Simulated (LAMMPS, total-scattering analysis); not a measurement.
## 92SiO2-6TiO2-2Nd2O3 (mol %): melt, cool and scatter

Aim: a model of 92SiO2-6TiO2-2Nd2O3 (mol %) on cooling, with the X-ray and neutron patterns it would give.

Method: classical molecular dynamics (LAMMPS) with the Morse and Coulomb pair potential with partial charges (Pedone, Malavasi, Menziani, Cormack and Segre, J. Phys. Chem. B 110, 11780 (2006)). Composition: Si 30.3, Ti 1.9, Nd 1.4, O 66.4 atom %; 1001 atoms.

## The run

The step of 2 fs has to resolve the fastest vibration, that of the lightest atoms and stiffest bonds. The random start is relaxed with capped moves and melted at fixed volume, so that it is forgotten as far as a few ps allow. The hottest part of the cooling also runs at fixed volume, because an open network can foam at zero pressure; below that the barostat finds the density. Long-range Coulomb forces go by PPPM, as in the potential's fit.

in.lmp:

```
# melt and quench of 92SiO2-6TiO2-2Nd2O3 (mol %)
units metal
atom_style charge
boundary p p p
region box block 0 24.6088 0 24.6088 0 24.6088
create_box 4 box
mass 1 28.0850   # Si
mass 2 47.8670   # Ti
mass 3 144.2420   # Nd
mass 4 15.9990   # O
create_atoms 1 random 303 3319 NULL overlap 1.5 maxtry 2000
create_atoms 2 random 19 3326 NULL overlap 1.5 maxtry 2000
create_atoms 3 random 14 3333 NULL overlap 1.5 maxtry 2000
create_atoms 4 random 665 3340 NULL overlap 1.5 maxtry 2000
pair_style hybrid/overlay pedone 5.5 coul/long 8.0
pair_coeff * * coul/long
pair_coeff 1 4 pedone 0.340554 2.006700 2.100000 1   # Si-O
pair_coeff 2 4 pedone 0.024235 2.254703 2.708943 1   # Ti-O
pair_coeff 3 4 pedone 0.014580 1.825100 3.398717 3   # Nd-O
pair_coeff 4 4 pedone 0.042395 1.379316 3.618701 22   # O-O
set type 1 charge 2.4
set type 2 charge 2.4
set type 3 charge 1.8
set type 4 charge -1.2
kspace_style pppm 1.0e-4
neigh_modify delay 0 every 1 check yes
thermo_style custom step time temp pe press density
thermo_modify norm yes
timestep 0.002
thermo 100
minimize 1e-4 1e-4 200 2000
reset_timestep 0
velocity all create 3500 3320 mom yes dist gaussian
fix lim all nve/limit 0.05
fix lan all langevin 3500 3500 0.2 3321 zero yes
thermo 500
run 1000 post no
unfix lim
unfix lan
thermo 1333
fix md all nvt temp 3500 3500 0.2
run 4000 post no
unfix md
thermo 3250
fix md all nvt temp 3500 2200 0.2
run 6500 post no
unfix md
thermo 400
fix md all npt temp 2200 1800 0.2 iso 0 0 2
run 2000 post no
unfix md
thermo 1250
fix md all npt temp 1800 1800 0.2 iso 0 0 2
run 2500 post no
unfix md
print "== production at 1800 K"
dump d all custom 200 s0.traj id type xu yu zu
dump_modify d sort id format float %.3f
thermo 100
fix md all npt temp 1800 1800 0.2 iso 0 0 2
run 4000 post no
unfix md
undump d
[... 1 more blocks of the same form, at 900 K ...]
thermo 600
fix md all npt temp 900 300 0.2 iso 0 0 2
run 3000 post no
unfix md
thermo 1250
fix md all npt temp 300 300 0.2 iso 0 0 2
run 2500 post no
unfix md
print "== production at 300 K"
dump d all custom 200 s2.traj id type xu yu zu
dump_modify d sort id format float %.3f
thermo 100
fix md all npt temp 300 300 0.2 iso 0 0 2
run 4000 post no
unfix md
undump d
```

```console
$ lmp -in in.lmp -log none -nocite
```

```text
[a thinned log: between the lines shown up to 5 are left out unmarked, longer gaps are marked]
LAMMPS (22 Jul 2025 - Update 4)
Created orthogonal box = (0 0 0) to (24.6088 24.6088 24.6088)
Created 303 atoms
Created 19 atoms
Created 14 atoms
Created 665 atoms
PPPM initialization ...
  G vector (1/distance) = 0.37113023
  grid = 24 24 24
  estimated relative force accuracy = 0.00010983342
   Step          Time           Temp          PotEng         Press         Density
         0   0              0              0.78772507     611713.08      2.460008
       100   0.2            0             -17.070495     -30235.204      2.460008
       114   0.228          0             -17.110956     -30189.553      2.460008
     0.787725067220282  -17.1092640093262  -17.1109561455977
[... 8 lines left out ...]
      1000   2              1776.0276     -17.019335     -1400.2166      2.460008
[... 8 lines left out ...]
      9750   19.5           2559.2096     -16.986678      788.79244      2.460008
[... 8 lines left out ...]
     13200   26.4           1874.5378     -17.097399      5132.1343      2.4931374
[... 8 lines left out ...]
== production at 1800 K (one thermo line in eight is kept)
[... 8 lines left out ...]
   Step          Time           Temp          PotEng         Press         Density
[... 8 lines left out ...]
   Step          Time           Temp          PotEng         Press         Density
== production at 900 K (one thermo line in eight is kept)
     27800   55.6           893.10483     -17.24363       3618.1504      2.5278367
[... 8 lines left out ...]
     31800   63.6           788.01463     -17.270386      374.51231      2.5318286
[... 8 lines left out ...]
     36250   72.5           281.19863     -17.330323     -1915.0766      2.5408706
     36500   73             296.13281     -17.32936       4025.1822      2.5613055
Loop time of 9.68056 s on 1 MPI rank(s) for 2500 steps with 1001 atoms
== production at 300 K (one thermo line in eight is kept)
   Step          Time           Temp          PotEng         Press         Density
     36500   73             296.13281     -17.329361      4024.4021      2.5613055
     37300   74.6           300.42529     -17.330681     -270.92034      2.5499318
     38100   76.2           294.58188     -17.329561      1406.034       2.5445884
     38900   77.8           311.60825     -17.327511     -2794.6016      2.5406969
     39700   79.4           299.5191      -17.330201      1.7185686      2.5472463
     40500   81             293.2796      -17.329832     -643.17891      2.5556386
Loop time of 15.508 s on 1 MPI rank(s) for 4000 steps with 1001 atoms
```

It took 2.5 min on 1 thread of Intel(R) Xeon(R) 6975P-C (Granite Rapids) (shared host), peak memory 0.1 GiB.

## Analysis

S(Q) is the Faber–Ziman total, Σ ci cj fi fj (Sij − 1)/⟨f⟩² + 1. Below 4 Å⁻¹ the partials are summed on the cell's own reciprocal vectors (from 0.26 Å⁻¹) and folded with a Gaussian of σ = 0.07 Å⁻¹; above it they are transforms of g(r) out to 12.2 Å, tapered over the last 40 %. X-rays take neutral-atom form factors, neutrons coherent lengths (Si 4.15071, Ti -3.37, Nd 7.87, O 5.8037 fm). G(r) = 4πrρ₀[g(r) − 1] carries the resolution of a Lorch-windowed transform up to 18 Å⁻¹. The patterns are simulated, not measured. The potential has fixed partial charges and no three-body term, so angles and changes of cation coordination with composition are its weak points, and some glasses come out too dense. Each stop is averaged over 20 or 21 frames.

```csv
T (K),state,density (g/cm³),first clear X-ray maximum (Å⁻¹),its height (X-ray),first clear neutron maximum (Å⁻¹),its height (neutron),Si–O (Å),O around Si,Ti–O (Å),O on one former (%),held,"D over the elements, rough (10⁻⁹ m²/s)"
1800,rigid,2.485,1.71,1.67,1.68,1.26,1.60,3.98,1.79,18.5,pressure,-
900,rigid,2.521,1.73,1.69,1.71,1.30,1.61,4.00,1.79,18.2,pressure,-
300,rigid,2.548,1.74,1.71,1.73,1.33,1.61,4.00,1.78,18.2,pressure,-
```

neutron S(Q):

```csv
Q (Å⁻¹),1800 K,900 K,300 K
0.8,0.24,0.24,0.22
1.1,0.41,0.40,0.38
1.4,0.75,0.73,0.71
1.7,1.25,1.30,1.31
2.0,0.74,0.78,0.80
2.3,0.49,0.49,0.49
2.6,0.73,0.71,0.72
2.9,1.10,1.16,1.16
3.2,0.92,0.91,0.95
3.5,0.81,0.83,0.80
3.8,0.78,0.81,0.86
4.1,0.82,0.81,0.78
4.4,0.95,0.92,0.91
4.7,1.16,1.12,1.08
5.0,1.42,1.45,1.46
5.3,1.43,1.51,1.57
5.6,1.16,1.21,1.25
5.9,0.92,0.92,0.93
6.2,0.81,0.80,0.78
6.5,0.76,0.74,0.72
6.8,0.77,0.72,0.70
7.1,0.84,0.79,0.75
7.4,0.97,0.96,0.94
7.7,1.09,1.11,1.14
8.0,1.12,1.16,1.20
8.3,1.10,1.12,1.14
8.6,1.06,1.06,1.06
8.9,1.03,1.03,1.03
```

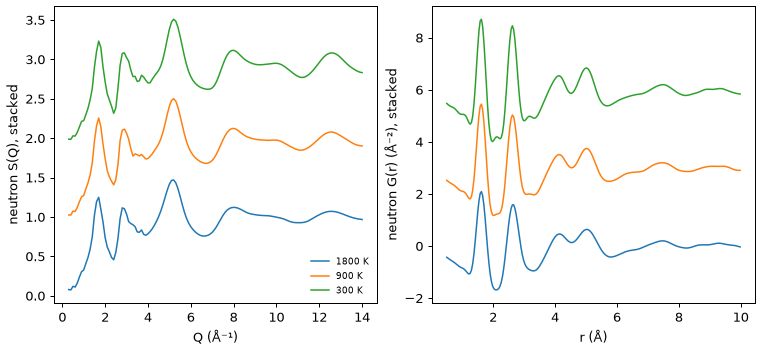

S(Q) and G(r) at each stop.

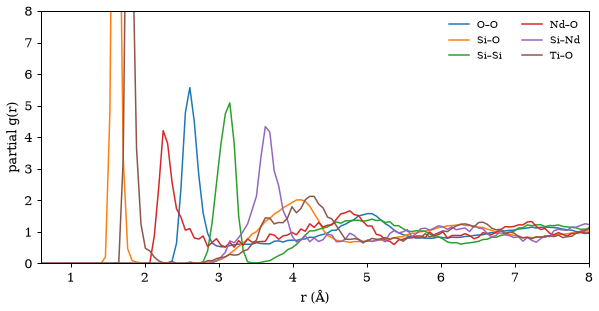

Partial pair functions at the last stop.

At 300 K the maxima of S(Q), Q in Å⁻¹ (height), are X-ray: 1.74 (1.71), 3.68 (1.13), 5.02 (1.35), 8.68 (1.17); neutron: 1.73 (1.33), 2.85 (1.18), 3.72 (0.88), 5.21 (1.59). Its shells:

```csv
pair,first peak (Å),g there,first minimum (Å),g there,neighbours,X-ray weight (f = Z),neutron weight
Si–O,1.61,20.5,2.06,0.01,"4.0 O per Si, 1.8 Si per O",0.39,0.36
Ti–O,1.78,15.7,2.28,0.05,"4.1 O per Ti, 0.1 Ti per O",0.04,-0.02
Nd–O,2.25,4.1,3.14,0.57,"5.3 O per Nd, 0.1 Nd per O",0.08,0.03
O–O,2.60,5.5,3.08,0.54,6.2,0.24,0.56
Si–Si,3.13,5.1,3.52,0.03,3.6,0.15,0.06
Si–Ti,3.28,5.0,3.70,0.14,"0.3 Ti per Si, 4.2 Si per Ti",0.03,-0.01
Si–Nd,3.65,4.3,4.28,0.74,"0.3 Nd per Si, 7.1 Si per Nd",0.06,0.01
Ti–Nd,3.75,5.1,4.30,0.03,"0.3 Nd per Ti, 0.4 Ti per Nd",0.01,0.00
```

Bonded neighbours (only these pairs count: cutoffs Si–O 2.06 Å, Ti–O 2.28 Å, Nd–O 3.14 Å): Si: 4 100 %; Ti: 4 90 %, 5 10 %; Nd: 4 21 %, 5 29 %, 6 38 %, 7 12 %; O: 1 0.6 %, 2 93 %, 3 5.9 %. For Nd–O g doesn't fall to zero at the cutoff, so those shares hang on where it is put. Bridging oxygens per network former of four or fewer bonds: Si: Q2 4.6 %, Q3 31 %, Q4 65 %. Oxygen by network formers bound (Si, B, P, Ge and Al count): one 18 %, two 81 %, three or more 0.5 %. O–Si–O peak at 106°, Si–O–Si peak at 140° and O–Ti–O peak at 106°. These counts come from 4 frames.

The tapered transform alone would put 1.25 at the neutron maximum of 1.73 Å⁻¹, where the reciprocal vectors give 1.33; the two routes agree.

**Reading.** From 1800 to 300 K the sample stays rigid on the time of the run, and the density goes from 2.485 to 2.548 g/cm³. The first Si–O shell holds 4.0 O at 1.61 Å, and g falls to nearly zero behind it. The first Ti–O shell holds 4.1 O at 1.78 Å, and g falls to nearly zero behind it. Unlike atoms are nearest: the pair functions peak at 1.61 Å (Si–O) and 2.60 Å (O–O). The ratio of these peaks, 1.62 (±0.04), compares with 1.73 for a triangle, 1.63 for a tetrahedron and 1.41 for an octahedron, and Si has 4.0 anions. The weights that differ most between the probes (X-ray, neutron): O–O 0.24 and 0.56, Si–Si 0.15 and 0.06 and Ti–O 0.04 and -0.02. At 2.85 Å⁻¹ neutrons show a peak (1.18) where X-rays give 0.53: term by term, w(S − 1) with f = Z as a rough X-ray weight: O–O +1.08 against +0.47, Si–Si +0.10 against +0.27 and Si–Nd -0.03 against -0.15 (neutron against X-ray). The first neutron maximum, at 1.73 Å⁻¹, has Q r₁ = 2.8, far below the 7.7 of dense packing: it marks order on a period of 3.6 Å, between structural units. The quench is many orders of magnitude faster than melt spinning, so the glass is little relaxed.

[Logs are printed without paths, hosts, clocks, repeated set-up lines and the standing remarks that a program may print on its own settings, such as how far it seeks lower states.]
